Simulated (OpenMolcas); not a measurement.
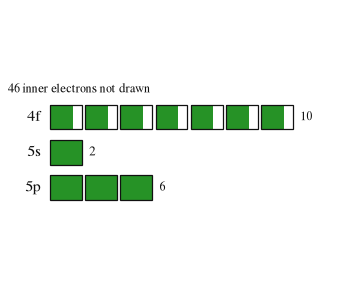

The outer shells of the leading configuration of the lowest level: a box for each of the 2l + 1 orbitals, shaded by the share of the shell that is filled, with the electron count at the right.

Dy²⁺: multiconfigurational calculation (part 1 of 2)

System: Dy²⁺, among 6 point charges of −1 e at 2.73 Å, trigonal antiprism (D3d), axial distortion 0.94, whose field is part of the energies.
Method: state-averaged CASSCF, active space 10 electrons in the shell 4f, basis ANO-RCC-VDZP, DKH2 scalar Hamiltonian, spin-orbit coupling by RASSI with atomic mean-field integrals (OpenMolcas).

## Input file
```
&GATEWAY
Coord
1

Dy 0.0 0.0 0.0
Basis=ANO-RCC-VDZP
Group=XYZ
NoMove
AngMom=0.0 0.0 0.0
AMFI
XField
3 Angstrom 0
0.000000 2.135080 1.701274 -1.000000
1.849034 -1.067540 1.701274 -1.000000
1.849034 1.067540 -1.701274 -1.000000
&SEWARD
&RASSCF
FileOrb=start.orb
Symmetry=1
Spin=5
nActEl=10 0 0
Inactive=15 12
Ras2=0 7
CIRoot=35 35 1
SDav=35
CIMx=300
Iter=120 100
PrWF=0.3
OrbListing=Nothing
MaxOrb=0
>>> COPY $Project.JobIph JOB001
&RASSCF
FileOrb=start.orb
Symmetry=1
Spin=3
nActEl=10 0 0
Inactive=15 12
Ras2=0 7
CIRoot=162 162 1
SDav=210
CIMx=300
Iter=120 100
PrWF=0.3
OrbListing=Nothing
MaxOrb=0
CIOnly
>>> COPY $Project.JobIph JOB002
&RASSCF
FileOrb=start.orb
Symmetry=1
Spin=1
nActEl=10 0 0
Inactive=15 12
Ras2=0 7
CIRoot=162 162 1
SDav=196
CIMx=300
Iter=120 100
PrWF=0.3
OrbListing=Nothing
MaxOrb=0
CIOnly
>>> COPY $Project.JobIph JOB003
&RASSI
NrOfJobIphs=3 33 106 31
1 2 3 4 5 6 7 8 9 10 11 12 13 14 15 16 17 18 19 20 21 22 23 24 25 26 27
28 29 30 31 32 33
1 2 3 4 5 6 7 8 9 10 11 12 13 14 15 16 17 18 19 20 21 22 23 24 25 26 27
28 29 30 31 32 33 34 35 36 37 38 39 40 41 42 43 44 45 46 47 48 49 50 51
52 53 54 55 56 57 58 59 60 61 62 63 64 65 66 67 68 69 70 71 72 73 74 75
76 77 78 79 80 81 82 83 84 85 86 87 88 89 90 91 92 93 94 95 96 97 98 99
100 101 102 103 104 105 106
1 2 3 4 5 6 7 8 9 10 11 12 13 14 15 16 17 18 19 20 21 22 23 24 25 26 27
28 29 30 31
IphNames
JOB001
JOB002
JOB003
EJob
SpinOrbit
DIPRint=1.0
SOCoupling=1000.0
Subsets=2
Property=9
'ANGMOM' 1 'ANGMOM' 2 'ANGMOM' 3 'MLTPL  1' 1 'MLTPL  1' 2 'MLTPL  1' 3
'AMFI' 1 'AMFI' 2 'AMFI' 3
SOProperty=3
'ANGMOM' 1 'ANGMOM' 2 'ANGMOM' 3
```

The file start.orb holds starting orbitals from an earlier step. A driver script formed the levels outside the program, from RASSI's spin-orbit matrix and the active-space energies, averaged over the components of each term or state.

Hardware: 1 CPU thread, shared host.

Run as:
```bash
OMP_NUM_THREADS=1 MOLCAS_MEM=2252 MOLCAS_PROJECT=a pymolcas a.inp > a.log  # once for each step of the input, in one work folder
```

## Log (extracts)
```
--- SEWARD ---
Basis set label: DY.ANO-RCC...7S6P4D2F1G.

      Electronic valence basis set:
      ------------------
      Associated Effective Charge  66.000000 au
      Associated Actual Charge     66.000000 au
      Nuclear Model: Point charge

      Shell  nPrim  nBasis  Cartesian Spherical Contaminant
         s      25       7        X
         p      22       6        X
         d      15       4                 X
         f      11       2                 X
         g       4       1                 X
                  Relativistic Douglas-Kroll-Hess integrals:
                    - DKH order of Hamiltonian: 2
                    - DKH order of Properties : 0
                  Atomic mean-field integrals
--- RASSCF ---
Wave function specifications:
      -----------------------------

      Number of closed shell electrons          54
      Number of electrons in active shells      10
      Max number of holes in RAS1 space          0
      Max nr of electrons in RAS3 space          0
      Number of inactive orbitals               27
      Number of active orbitals                  7
      Number of secondary orbitals              34
      Spin quantum number                      2.0
      State symmetry                             1
Orbital specifications:
      -----------------------

      Symmetry species                           1   2
                                                ag  au
      Frozen orbitals                            0   0
      Inactive orbitals                         15  12
      Active orbitals                            0   7
      RAS1 orbitals                              0   0
      RAS2 orbitals                              0   7
      RAS3 orbitals                              0   0
      Secondary orbitals                        21  13
      Deleted orbitals                           0   0
      Number of basis functions                 36  32
      Number of CSFs                            35
      Number of root(s) required                35
      Iter CI   SX   CI       RASSCF       Energy    max ROT     max BLB   max BLB  Level Ln srch  Step   QN
          iter iter root      energy       change     param      element    value   shift minimum  type update
 Nr of preliminary CI iterations:   1
      Total energies have been shifted. Add               -12000.00 au
        1   1   11    0  -148.00838523    0.00E+00   3.07E-02   19  32 2 -1.12E-01*  0.01   0.00    SX    NO
        2   1   10    0  -148.00351180    4.87E-03* -3.57E-02   18  31 2  1.36E-01*  0.00   0.00    SX    NO
        3   1   11    0  -147.99220540    1.13E-02*  4.47E-02   19  32 2 -1.67E-01*  0.07   0.00    SX    NO
        4   1   10    0  -147.97546434    1.67E-02* -5.39E-02   19  32 2  2.11E-01*  0.00   0.00    SX    NO
        5   1   11    0  -147.95512204    2.03E-02* -3.51E-02   19  32 2 -2.44E-01*  0.14   0.45    SX   YES
        6   1   10    0  -148.02152112   -6.64E-02*  6.21E-03   14  27 2  4.86E-02*  0.00   0.84    QN   YES
        7   1    9    0  -148.02413435   -2.61E-03* -5.28E-04   19  32 2 -3.69E-03*  0.00   0.93    QN   YES
        8   1    7    0  -148.02415238   -1.80E-05* -5.48E-05   12  20 1  1.22E-04*  0.00   1.00    QN   YES
        9   1    6    0  -148.02415242   -3.08E-08*  1.10E-05    9  25 2 -1.18E-05   0.00   1.01    QN   YES
       10   1    4    0  -148.02415242   -6.40E-10   1.25E-06   13  26 1  2.72E-06   0.00   0.92    QN   YES
      Convergence after 10 iterations
       11   1    4    0  -148.02415242   -9.09E-12   1.25E-06   12  20 1 -2.25E-07   0.00   0.92    QN   YES
      Natural orbitals and occupation numbers for root  1
      sym 2:   1.392674   1.212066   1.787934   1.000000   1.787937   1.212063   1.607326
      Natural orbitals and occupation numbers for root  2
      sym 2:   1.562927   1.247292   1.751495   1.016927   1.751500   1.247287   1.422573
      Natural orbitals and occupation numbers for root  3
      sym 2:   1.457067   1.459967   1.055822   1.915490   1.055362   1.539807   1.516485
::    RASSCF root number  1 Total energy: -12148.09925216
::    RASSCF root number  2 Total energy: -12148.09924514
::    RASSCF root number  3 Total energy: -12148.09922714
::    RASSCF root number  4 Total energy: -12148.09922714
::    RASSCF root number  5 Total energy: -12148.09911913
::    RASSCF root number  6 Total energy: -12148.09911913
::    RASSCF root number  7 Total energy: -12148.09885941
::    RASSCF root number  8 Total energy: -12148.09884300
::    RASSCF root number  9 Total energy: -12148.09869197
::    RASSCF root number 10 Total energy: -12148.09869197
::    RASSCF root number 11 Total energy: -12148.09857610
::    RASSCF root number 12 Total energy: -12148.09857610
::    RASSCF root number 13 Total energy: -12148.09853084
::    RASSCF root number 14 Total energy: -12148.02450776
::    RASSCF root number 15 Total energy: -12148.02450569
::    RASSCF root number 16 Total energy: -12148.02450569
::    RASSCF root number 17 Total energy: -12148.02426925
::    RASSCF root number 18 Total energy: -12148.02426925
::    RASSCF root number 19 Total energy: -12148.02416677
::    RASSCF root number 20 Total energy: -12148.02357329
::    RASSCF root number 21 Total energy: -12148.02353640
::    RASSCF root number 22 Total energy: -12147.98199143
::    RASSCF root number 23 Total energy: -12147.98192107
::    RASSCF root number 24 Total energy: -12147.98192107
::    RASSCF root number 25 Total energy: -12147.98138142
::    RASSCF root number 26 Total energy: -12147.98138142
::    RASSCF root number 27 Total energy: -12147.98114806
::    RASSCF root number 28 Total energy: -12147.98114806
::    RASSCF root number 29 Total energy: -12147.98109484
::    RASSCF root number 30 Total energy: -12147.98078609
--- RASSCF ---
Wave function specifications:
      -----------------------------

      Number of closed shell electrons          54
      Number of electrons in active shells      10
      Max number of holes in RAS1 space          0
      Max nr of electrons in RAS3 space          0
      Number of inactive orbitals               27
      Number of active orbitals                  7
      Number of secondary orbitals              34
      Spin quantum number                      1.0
      State symmetry                             1
Orbital specifications:
      -----------------------

      Symmetry species                           1   2
                                                ag  au
      Frozen orbitals                            0   0
      Inactive orbitals                         15  12
      Active orbitals                            0   7
      RAS1 orbitals                              0   0
      RAS2 orbitals                              0   7
      RAS3 orbitals                              0   0
      Secondary orbitals                        21  13
      Deleted orbitals                           0   0
      Number of basis functions                 36  32
      Number of CSFs                           210
      Number of root(s) required               162
      Iter CI   SX   CI       RASSCF       Energy    max ROT     max BLB   max BLB  Level Ln srch  Step   QN
          iter iter root      energy       change     param      element    value   shift minimum  type update
 Nr of preliminary CI iterations:   1
        1   1    0    0-12147.92296396    0.00E+00   0.00E+00   14  27 2 -9.62E-03*  0.00   0.00    SX    NO
      Natural orbitals and occupation numbers for root  1
      sym 2:   1.413617   1.418998   1.418998   1.455551   1.432701   1.432701   1.427433
      Natural orbitals and occupation numbers for root  2
      sym 2:   1.416668   1.401704   1.408458   1.450537   1.450249   1.436527   1.435858
      Natural orbitals and occupation numbers for root  3
      sym 2:   1.404027   1.452263   1.455726   1.434769   1.415931   1.423140   1.414145
::    RASSCF root number  1 Total energy: -12148.01030678
::    RASSCF root number  2 Total energy: -12148.01030580
::    RASSCF root number  3 Total energy: -12148.01030580
::    RASSCF root number  4 Total energy: -12148.01030180
::    RASSCF root number  5 Total energy: -12148.01030180
::    RASSCF root number  6 Total energy: -12148.01029825
::    RASSCF root number  7 Total energy: -12148.01024840
::    RASSCF root number  8 Total energy: -12148.01024332
::    RASSCF root number  9 Total energy: -12148.01024332
::    RASSCF root number 10 Total energy: -12148.01023010
::    RASSCF root number 11 Total energy: -12148.01023010
::    RASSCF root number 12 Total energy: -12148.01020401
::    RASSCF root number 13 Total energy: -12148.01020137
::    RASSCF root number 14 Total energy: -12148.01014335
::    RASSCF root number 15 Total energy: -12148.01014335
::    RASSCF root number 16 Total energy: -12147.98580906
::    RASSCF root number 17 Total energy: -12147.98580906
::    RASSCF root number 18 Total energy: -12147.98576882
::    RASSCF root number 19 Total energy: -12147.98576882
::    RASSCF root number 20 Total energy: -12147.98561857
::    RASSCF root number 21 Total energy: -12147.98559180
::    RASSCF root number 22 Total energy: -12147.98535174
::    RASSCF root number 23 Total energy: -12147.98535174
::    RASSCF root number 24 Total energy: -12147.98516062
::    RASSCF root number 25 Total energy: -12147.98516062
::    RASSCF root number 26 Total energy: -12147.98508520
::    RASSCF root number 27 Total energy: -12147.97621057
::    RASSCF root number 28 Total energy: -12147.97621057
::    RASSCF root number 29 Total energy: -12147.97606241
::    RASSCF root number 30 Total energy: -12147.97604504
--- RASSCF ---
Wave function specifications:
      -----------------------------

      Number of closed shell electrons          54
      Number of electrons in active shells      10
      Max number of holes in RAS1 space          0
      Max nr of electrons in RAS3 space          0
      Number of inactive orbitals               27
      Number of active orbitals                  7
      Number of secondary orbitals              34
      Spin quantum number                      0.0
      State symmetry                             1
Orbital specifications:
      -----------------------

      Symmetry species                           1   2
                                                ag  au
      Frozen orbitals                            0   0
      Inactive orbitals                         15  12
      Active orbitals                            0   7
      RAS1 orbitals                              0   0
      RAS2 orbitals                              0   7
      RAS3 orbitals                              0   0
      Secondary orbitals                        21  13
      Deleted orbitals                           0   0
      Number of basis functions                 36  32
      Number of CSFs                           196
      Number of root(s) required               162
      Iter CI   SX   CI       RASSCF       Energy    max ROT     max BLB   max BLB  Level Ln srch  Step   QN
          iter iter root      energy       change     param      element    value   shift minimum  type update
 Nr of preliminary CI iterations:   1
        1   1    0    0-12147.84783490    0.00E+00   0.00E+00   14  27 2 -1.67E-02*  0.00   0.00    SX    NO
      Natural orbitals and occupation numbers for root  1
      sym 2:   1.044124   1.319049   1.582386   1.563100   1.582384   1.319049   1.589907
      Natural orbitals and occupation numbers for root  2
      sym 2:   1.111325   1.354164   1.781671   1.505189   1.268094   1.366287   1.613271
      Natural orbitals and occupation numbers for root  3
      sym 2:   1.112272   1.261275   1.342800   1.580282   1.783892   1.376443   1.543035
::    RASSCF root number  1 Total energy: -12147.95637667
::    RASSCF root number  2 Total energy: -12147.95635351
::    RASSCF root number  3 Total energy: -12147.95635351
::    RASSCF root number  4 Total energy: -12147.95628871
::    RASSCF root number  5 Total energy: -12147.95628871
::    RASSCF root number  6 Total energy: -12147.95620859
::    RASSCF root number  7 Total energy: -12147.95617151
::    RASSCF root number  8 Total energy: -12147.95607055
::    RASSCF root number  9 Total energy: -12147.95607055
::    RASSCF root number 10 Total energy: -12147.95593656
::    RASSCF root number 11 Total energy: -12147.95593656
::    RASSCF root number 12 Total energy: -12147.95578975
::    RASSCF root number 13 Total energy: -12147.95578943
::    RASSCF root number 14 Total energy: -12147.95564573
::    RASSCF root number 15 Total energy: -12147.95564573
::    RASSCF root number 16 Total energy: -12147.95548089
::    RASSCF root number 17 Total energy: -12147.95548089
::    RASSCF root number 18 Total energy: -12147.93999709
::    RASSCF root number 19 Total energy: -12147.93999709
::    RASSCF root number 20 Total energy: -12147.93993597
::    RASSCF root number 21 Total energy: -12147.93948474
::    RASSCF root number 22 Total energy: -12147.93948474
::    RASSCF root number 23 Total energy: -12147.92787541
::    RASSCF root number 24 Total energy: -12147.92777230
::    RASSCF root number 25 Total energy: -12147.92777230
::    RASSCF root number 26 Total energy: -12147.92771871
::    RASSCF root number 27 Total energy: -12147.92731234
::    RASSCF root number 28 Total energy: -12147.92731234
::    RASSCF root number 29 Total energy: -12147.92676518
::    RASSCF root number 30 Total energy: -12147.92676518
```

(Continued in part 2.) Outcome of the run: converged.

The OpenMolcas run behind this needed 58 s on one thread (processor not recorded).
